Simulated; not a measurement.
# How the atoms sit in TiRu

TiRu, cubic, space group Pm3̄m (No. 221), with a = 3.046 Å. The picture shows the structure after relaxing cell and atoms with PBEsol.

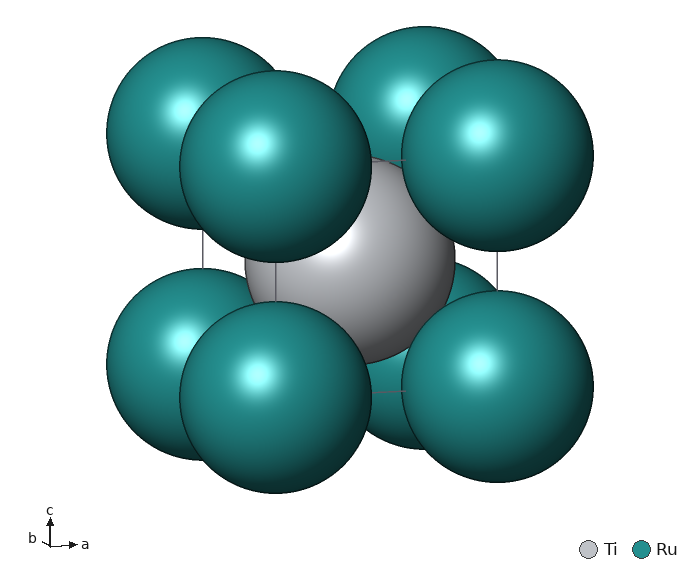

Balls are drawn so that nearest neighbours touch.

Each Ti has eight Ru neighbours, 2.64 Å away, at the corners of a regular cube. Around each Ru lie eight Ti, at the corners of a regular cube, 2.64 Å away.

The conventional cell holds 1 formula unit in 28.3 Å³, which makes a density of 8.75 g/cm³.

The run (cell relaxation, PBEsol, TiRu, 2 atoms, k-mesh 14×14×14, cutoff 420 eV) took 2.4 s on 4 threads of AMD EPYC 9R45 (Zen 5), shared host.
